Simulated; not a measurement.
# Band-structure calculation of LiNbO₂

The run: band-structure calculation of LiNbO₂ (8 atoms in the cell). Method and program: DFT r2SCAN, scalar-relativistic, plane waves, PAW, no spin polarisation.

The structure derives from an entry of the Crystallography Open Database. Figures and captions count atoms from 1; the log counts them from 0 in places.

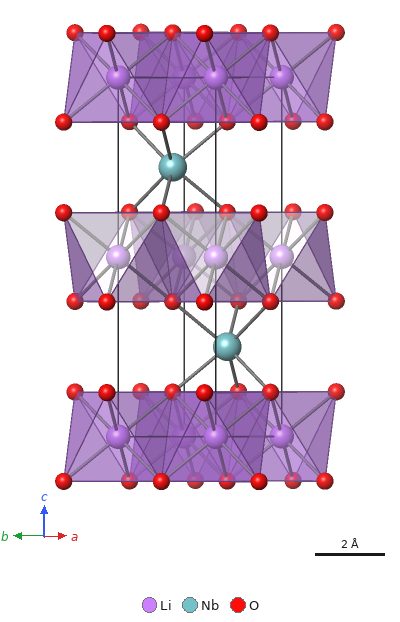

**Figure 1.** The structure (polyhedral view of the cell of the calculation, seen at an oblique angle; polyhedra are completed across the faces of the cell).

**Results in brief**

- outcome: converged
- space group (tolerance 0.01 Å): P6₃/mmc (194)
- electrons treated: 56
- free energy: −11822.3018 eV
- Fermi energy: 13.940 eV
- gap on the k-point mesh: 1.81 eV
- gap on the band path: 1.81 eV
- pressure: −3.93 GPa
- largest force (length of the vector): 0.139 eV/Å
- hardware: 2 threads of AMD EPYC (Zen 5), 176 GiB of memory available, shared host
- wall time: 31 s (CPU time 61 s)
- peak memory: 0.8 GiB

**Input file**
```yaml
crystal:
  lattice:
    - [2.9203124508, 0.0, 0.0]
    - [-1.4601562254, 2.5290647694, 0.0]
    - [0.0, 0.0, 10.5317735745]
  atoms:
    - { symbol: Li, position: [0.0, 0.0, 0.0] }
    - { symbol: Li, position: [0.0, 0.0, 0.5] }
    - { symbol: Nb, position: [0.3333333333, 0.6666666667, 0.75] }
    - { symbol: Nb, position: [0.6666666667, 0.3333333333, 0.25] }
    - { symbol: O, position: [0.3333333333, 0.6666666667, 0.1238073219] }
    - { symbol: O, position: [0.6666666667, 0.3333333333, 0.6238073219] }
    - { symbol: O, position: [0.3333333333, 0.6666666667, 0.3761926781] }
    - { symbol: O, position: [0.6666666667, 0.3333333333, 0.8761926781] }
basis:
  ecutwfc: 500
kpoints:
  mp_grid: { grid: [12, 12, 4] }
  band_path:
    path:
      - [[0.0, 0.0, 0.0], [0.5, 0.0, 0.0], [0.33333333, 0.33333333, 0.0], [0.0, 0.0, 0.0], [0.0, 0.0, 0.5], [0.5, 0.0, 0.5], [0.33333333, 0.33333333, 0.5], [0.0, 0.0, 0.5]]
      - [[0.5, 0.0, 0.5], [0.5, 0.0, 0.0]]
      - [[0.33333333, 0.33333333, 0.5], [0.33333333, 0.33333333, 0.0]]
    npoints: 14
hamiltonian:
  xc: r2scan
scf:
  occupations: { method: gaussian, width: 0.02 }
  n_extra_bands: 20
output:
  forces: true
  stress: true
  eigenvalues: true
  populations: true
  dos: { projected: true, de: 0.02, nscf_kmesh: { grid: [18, 18, 6] } }
  bader: true
  write_density: true
  write_potential: true
  elf: true
  volumetric_format: npy
```

Command:
```bash
dft run input.yaml --threads 2 --pin off --max-ram 5120MiB --backend cpu --events-out ev --progress --plain --runs-dir out
```

**Output**
```
scf.n_extra_bands = 20 over 28 filled bands (N_el = 56.0): the run solves 48 bands
Engine: dft, x86_64-unknown-linux-gnu
Pseudopotentials: kind: paw
Pseudopotential: Li, paw, valence charge 3, recommended cutoff 500 eV (meta_gga), Li.paw
Pseudopotential: Nb, paw, valence charge 13, recommended cutoff 500 eV (meta_gga), Nb.paw
Pseudopotential: O, paw, valence charge 6, recommended cutoff 500 eV (meta_gga), O.paw
Functional definition: r2SCAN
  parameter k0 = 0.174
  parameter k1 = 0.065
  parameter a1 = 4.9479
  exchange = r2scan_x(k0 = k0, k1 = k1, a1 = a1)
  correlation = r2scan_c
Crystal: 8 atoms, lattice volume = 77.784 Å³
Basis set: ecut = 500 eV, 1983 PW (Γ), exchange–correlation on 96×96×320 points (64 copies of the dense FFT grid, shifted against one another)
Bands: 48, of which v1, the nominal top of the filled ones, is band 28 counted from 1 (27 counted from 0)
Symmetry: 24 space group operations
Space group: P63/mmc (ITA 194), of the structure as read, at distance tolerance 4.3e-5 Å
k-points: 57 of 576
Non-local potential: Li, projectors of the file, l = 0: 3, l = 1: 2, l = 2: 1
Non-local potential: Nb, projectors of the file, l = 0: 3, l = 1: 2, l = 2: 2, l = 3: 1
Non-local potential: O, projectors of the file, l = 0: 2, l = 1: 2, l = 2: 1
PAW form: soft (Blöchl's): semilocal exchange-correlation on the pseudo side does not see the compensation charge
PAW frozen core: Nb, regenerated for the run's functional (the file was generated under x = pbe(κ = 0.804, μ = 0.2195149727645171), c = pbe(β = 0.06672455060314922))
PAW frozen core: O, regenerated for the run's functional (the file was generated under x = pbe(κ = 0.804, μ = 0.2195149727645171), c = pbe(β = 0.06672455060314922))
PAW one-centre angular grid: Li, 302 points (default); XC on 327 of its mesh's 2665 points in the sphere
PAW one-centre angular grid: Nb, 590 points (default); XC on 160 Gauss nodes
PAW one-centre angular grid: O, 302 points (default); XC on 160 Gauss nodes
Initial density: superposition of atomic densities (neutral atoms: chi_scale 0, normalization atom), corrected by the library's trained network
Initial wavefunctions: pseudopotential atomic-orbital guess
Functional: x = r2scan, c = r2scan; τ floored in thin density (d = 2e-4 eV/Å³)
SCF iter   1: F=—  HF=-11822.116229 eV  |F-HF|=—  |Δ(HF+E_count)|=         —  Δρ=1.48e-2  dr2=1.54e-1  dr2_τ=3.35e-1  ethr=1.77e-3  ⟨swp⟩=5.9  Hψ=12301  notcnv=0  defer=167
preconditioner: auto → Resta (q_TF=auto, 2.583 Å⁻¹)  ε∞=3.2  [insulator: Δε(μ)=1.812 eV  Ē_g=17.193 eV  σ=0.020 eV  W_gap=1.00  n_scr=26 (ndim 8)  ℏωp=25.3 eV  f_vac=0.000  D(μ)=0.00/eV (n_scr^D=0)  ε∞_Penn≈3.2]
SCF iter   2: F=—  HF=-11822.295374 eV  |F-HF|=—  |Δ(HF+E_count)|=   1.79e-1  Δρ=7.69e-3  dr2=1.34e-2  dr2_τ=7.25e-3  ethr=2.76e-4  ⟨swp⟩=2.0  Hψ=4643  notcnv=0  defer=708
SCF iter   3: F=—  HF=-11822.299901 eV  |F-HF|=—  |Δ(HF+E_count)|=   4.53e-3  Δρ=3.68e-3  dr2=4.18e-3  dr2_τ=4.27e-4  ethr=2.39e-5  ⟨swp⟩=3.0  Hψ=3787  notcnv=0  defer=708
SCF iter   4: F=—  HF=-11822.301786 eV  |F-HF|=—  |Δ(HF+E_count)|=   1.88e-3  Δρ=5.67e-4  dr2=1.81e-4  dr2_τ=2.52e-5  ethr=7.46e-6  ⟨swp⟩=2.7  Hψ=3831  notcnv=0  defer=708
SCF iter   5: F=—  HF=-11822.301798 eV  |F-HF|=—  |Δ(HF+E_count)|=   1.23e-5  Δρ=1.14e-4  dr2=8.96e-6  dr2_τ=6.38e-7  ethr=3.24e-7  ⟨swp⟩=2.0  Hψ=2896  notcnv=0  defer=708
SCF iter   6: F=—  HF=-11822.301802 eV  |F-HF|=—  |Δ(HF+E_count)|=   3.73e-6  Δρ=2.13e-5  dr2=3.56e-7  dr2_τ=2.98e-8  ethr=1.60e-8  ⟨swp⟩=2.0  Hψ=2996  notcnv=0  defer=708
SCF iter   7: F=-11822.301802 eV  HF=-11822.301802 eV  |F-HF|=9.18e-9  |Δ(HF+E_count)|=   3.25e-8  Δρ=5.49e-6  dr2=2.26e-8  dr2_τ=6.71e-10  ethr=1.79e-10  ⟨swp⟩=13.8  Hψ=18128  notcnv=0
SCF 1 converged in 7 iterations: F = -11822.301802 eV  dr2 = 2.26e-8
  greatest PAW one-centre occupation: 1.000 electrons in one spin orbital (limit 2), on the Nb atom at site 3 (counted from 0), in its partial waves of l = 0
```

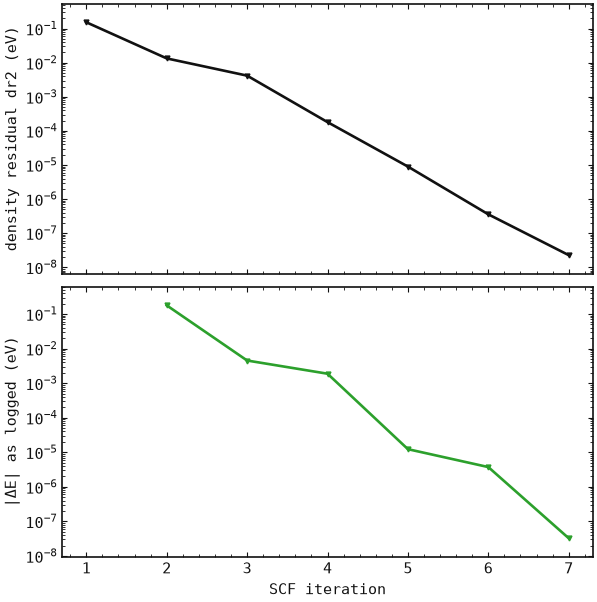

**Figure 2.** Convergence of the self-consistent field: density residual dr2 and size of the energy change against the SCF iteration. The residual falls at every step.

```
NSCF: frozen V_eff on 129 k-points
NSCF: frozen V_eff on 148 k-points
SCF converged after 7 iterations
Free energy (F): -11822.301802 eV
Harris-Foulkes:  -11822.301802 eV  (|F-HF|=9.18e-9)
Internal energy: -11822.301802 eV  (E = F + TS)
E sigma→0 (E₀):  -11822.301802 eV
Fermi energy:    13.939867 eV
--- Per-component energies (eV) ---
  E_band       = -392.737117
  E_kinetic    = 1543.147357
  E_local      = -3291.328426  (includes V_loc(G=0)·N_el)
  E_nonlocal   = 357.495866
  E_hartree    = 1132.410936
  E_xc         = -658.713313
  E_vxc        = -931.737665  (∫ρ·V_xc dr)
  E_paw        = -6862.389827  (= ΣΔE_a)
  E_vpaw       = -393.487814  (= ΣTr[D̂ρ^β])
  E_aug_tail   = 0.003611  (compensation charges beyond the density's cutoff)
  E_vtau       = 58.346210  (kinetic-family band-sum trace: ∫τ·v_τ [+ j·A + Jᵃ·Aᵃ] dr)
  E_ewald      = -4042.415382
  E_core_change = -0.512625  (= ΣΔE_core)
  E_smearing   = -0.000000  (= −TS)
  E_closure    = -0.000000  (closes the sum)
  Σ components = -11822.301802   (vs F -11822.301802, Δ=0.00e0)
--- Forces (eV/Å), atoms counted from 1 ---
  atom   1  Li    -0.00000000     0.00000000    -0.00000000
  atom   2  Li     0.00000000    -0.00000000     0.00000000
  atom   3  Nb     0.00000000    -0.00000000     0.00000000
  atom   4  Nb     0.00000000     0.00000000     0.00000000
  atom   5  O     -0.00000000     0.00000000     0.13941572
  atom   6  O     -0.00000000    -0.00000000     0.13941572
  atom   7  O     -0.00000000     0.00000000    -0.13941572
  atom   8  O     -0.00000000    -0.00000000    -0.13941572
  max |Σ_I F_I| component: 5.55e-17 eV/Å
--- Stress (GPa, compression-positive) ---
       -3.973823       0.000000       0.000000
        0.000000      -3.973823       0.000000
        0.000000       0.000000      -3.829141
  P = ⅓ Tr σ = -3.9256 GPa (-39.256 kbar)
--- Band table (eV; the first three rows and the last of 57) ---
  k-point 0: bands = ["-44.6129", "-44.6128", "-34.2305", "-34.2302", "-20.2414", "-20.2402", "-19.3337", "-19.3337", "-19.3337", "-19.3337", "-8.4762", "-8.2998", "-7.3158", "-7.0961", "4.8957", "5.8089", "7.6611", "7.7973", "7.7973", "7.8396", "7.8396", "8.4937", "8.4937", "8.5749", "8.5749", "9.2136", "12.5988", "13.0327", "14.8472", "14.8472", "14.9271", "14.9271", "16.3386", "16.3386", "16.4208", "16.4208", "16.4844", "16.5241", "20.0984", "20.4430", "22.7735", "26.2893", "27.4331", "28.1033", "28.1033", "29.5129", "29.5129", "30.7660"]
  k-point 1: bands = ["-44.6129", "-44.6129", "-34.2304", "-34.2303", "-20.2412", "-20.2404", "-19.3337", "-19.3337", "-19.3337", "-19.3337", "-8.4539", "-8.3301", "-7.2793", "-7.1248", "4.9925", "5.6125", "7.8029", "7.8029", "7.8328", "7.8328", "7.9354", "8.5062", "8.5062", "8.5635", "8.5635", "9.0025", "12.6851", "12.9869", "14.8589", "14.8589", "14.9154", "14.9154", "16.3504", "16.3504", "16.4086", "16.4086", "16.4885", "16.5167", "20.1191", "20.3471", "23.1496", "25.3144", "28.2486", "28.2486", "28.4162", "29.1974", "29.1974", "30.4725"]
  k-point 2: bands = ["-44.6129", "-44.6129", "-34.2304", "-34.2304", "-20.2408", "-20.2408", "-19.3337", "-19.3337", "-19.3337", "-19.3337", "-8.3959", "-8.3959", "-7.1983", "-7.1983", "5.2607", "5.2607", "7.8173", "7.8173", "7.8173", "7.8173", "8.4935", "8.4935", "8.5353", "8.5353", "8.5353", "8.5353", "12.8555", "12.8555", "14.8872", "14.8872", "14.8872", "14.8872", "16.3793", "16.3793", "16.3793", "16.3793", "16.5010", "16.5010", "20.1997", "20.1997", "24.0869", "24.0869", "28.6539", "28.6539", "28.6539", "28.6539", "29.6309", "29.6309"]
  k-point 56: bands = ["-44.3973", "-44.3973", "-34.2039", "-34.2039", "-20.3934", "-20.3934", "-20.1703", "-20.1703", "-19.8038", "-19.8038", "-7.6023", "-7.6023", "-7.1234", "-7.1234", "5.3583", "5.3583", "6.4505", "6.4505", "6.7022", "6.7022", "7.1754", "7.1754", "8.0612", "8.0612", "8.0874", "8.0874", "12.4342", "12.4342", "15.2678", "15.2678", "17.2717", "17.2717", "17.5093", "17.5093", "17.5602", "17.5602", "22.4788", "22.4788", "23.2109", "23.2109", "25.0510", "25.0510", "26.2418", "26.2418", "26.4666", "26.4666", "27.1218", "27.1218"]
--- Löwdin populations: 8 sites ---
  site symbol       q [e]
     0     Li      2.2532
     1     Li      2.2532
     2     Nb     12.0562
     3     Nb     12.0562
     4      O      6.7691
     5      O      6.7691
     6      O      6.7691
     7      O      6.7691
  spilling = 0.005437 (of n_electrons = 56.000000)
--- Bader charges: 8 sites ---
  site symbol  charge [e]  shift [e]
     0     Li      0.9081     0.0007
     1     Li      0.9081     0.0007
     2     Nb      1.7874     0.0001
     3     Nb      1.7874     0.0001
     4      O     -1.3477     0.0003
     5      O     -1.3477     0.0003
     6      O     -1.3477     0.0003
     7      O     -1.3477     0.0003
  estimated error of the sums over rays = 6.2e-4 e
```

**File bader_charges.tsv**
```
# site	symbol	x_ang	y_ang	z_ang	partial_charge_e	electrons	volume_ang3	relative_density_drop	shared_charge_e	partial_wave_shift_e
# quadrature_error_electrons = 6.2e-4
0	Li	0.0000	0.0000	0.0000	0.90807	2.09193	2.96	-	0.90807	0.00067
1	Li	0.0000	0.0000	5.2659	0.90807	2.09193	2.96	-	0.90807	0.00067
2	Nb	0.0000	1.6860	7.8988	1.78736	39.21264	11.38	-	1.78736	0.00013
3	Nb	1.4602	0.8430	2.6329	1.78735	39.21265	11.38	-	1.78735	0.00013
4	O	0.0000	1.6860	1.3039	-1.34771	9.34771	12.28	-	-1.34771	0.00027
5	O	1.4602	0.8430	6.5698	-1.34771	9.34771	12.28	-	-1.34771	0.00027
6	O	0.0000	1.6860	3.9620	-1.34771	9.34771	12.28	-	-1.34771	0.00027
7	O	1.4602	0.8430	9.2279	-1.34771	9.34771	12.28	-	-1.34771	0.00027
```

**File populations.tsv**
```
# site	symbol	l	j	q
# orbitals = lowdin
# n_electrons = 56.000000
# spilling = 0.005437
0	Li	0_1S	-	1.948488
0	Li	0_2S	-	0.304745
1	Li	0_1S	-	1.948488
1	Li	0_2S	-	0.304745
2	Nb	0_4S	-	1.904259
2	Nb	0_5S	-	0.432577
2	Nb	1_4P	-	5.981967
2	Nb	2_4D	-	3.737430
3	Nb	0_4S	-	1.904259
3	Nb	0_5S	-	0.432577
3	Nb	1_4P	-	5.981967
3	Nb	2_4D	-	3.737430
4	O	0_2S	-	1.738167
4	O	1_2P	-	5.030976
5	O	0_2S	-	1.738167
5	O	1_2P	-	5.030976
6	O	0_2S	-	1.738167
6	O	1_2P	-	5.030976
7	O	0_2S	-	1.738167
7	O	1_2P	-	5.030976
```

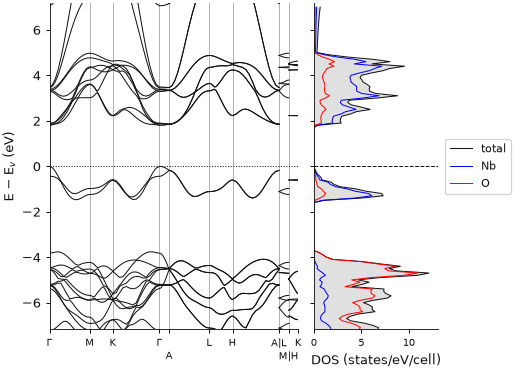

**Figure 3.** Band structure along Γ–M–K–Γ–A–L–H–A|L–M|H–K and density of states (projected on Löwdin-orthogonalised atomic shells), with energies from the valence-band top. There is a gap of 1.81 eV on this path, direct, at Γ.

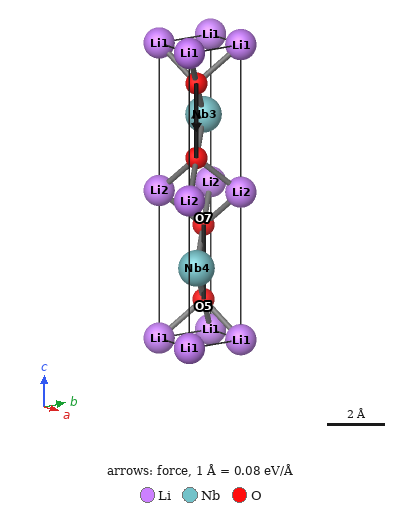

**Figure 4.** Forces on the atoms as black arrows (ball-and-stick view of the cell of the calculation, seen slightly off an axis; atoms are numbered from 1 in the order of the input). The largest act on all 4 O atoms (0.14 eV/Å). The geometry is not a stationary point of this energy.

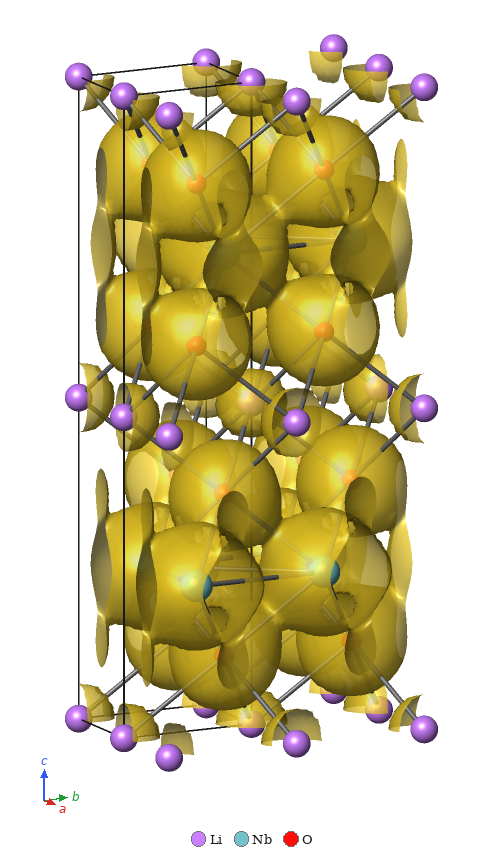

**Figure 5.** Isosurface of the valence charge density (pseudo) at 0.5 e/Å³ (yellow), seen slightly off an axis. Sticks mark near contacts. The outline is the cell set on symmetry axes. At this value the density is joined into sheets; it holds about 80 % of the electrons treated as valence (semicore included). It is pinched off along the Li–O (2.13 Å) and Nb–Nb (2.92 Å) contacts. On the grid the lowest density along these lines, outside the cores, is 0.16 e/Å³ (Li–O, 2.13 Å), 0.58 e/Å³ (Nb–O, 2.15 Å) and 0.28 e/Å³ (Nb–Nb, 2.92 Å). Core electrons are frozen (PAW), so the fields are smoothed inside the atomic spheres.

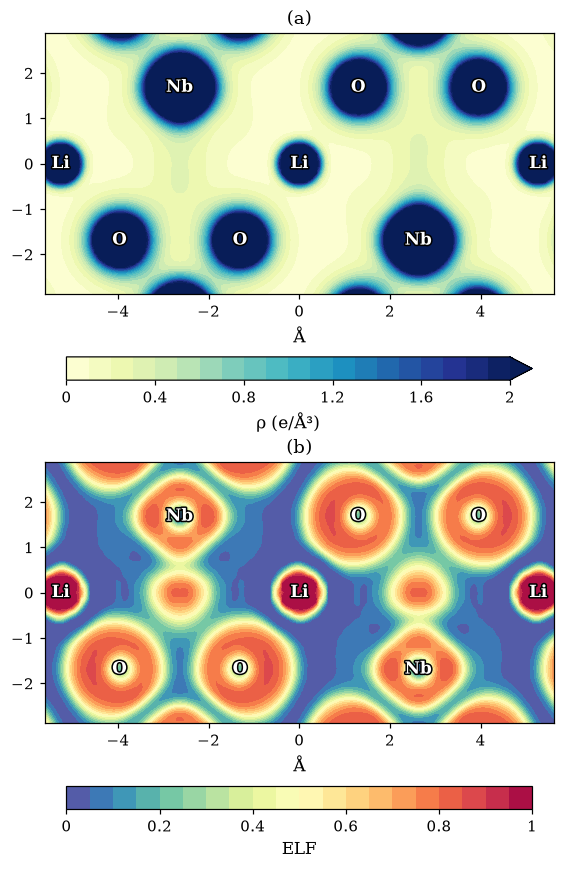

**Figure 6.** (a) valence charge density (pseudo); (b) electron localisation function on the (110) plane of the conventional cell. The section cuts through Li, Nb and O sites. Li–O (2.13 Å): the density is about 0.24 e/Å³ at the midpoint; the ELF is about 0.50 at the midpoint. Away from the nuclei the density in this plane falls to 0.04 e/Å³ at its lowest. The strong features right at Li and Nb lie inside the PAW spheres (semicore, d or f shells) and say nothing about bonding.
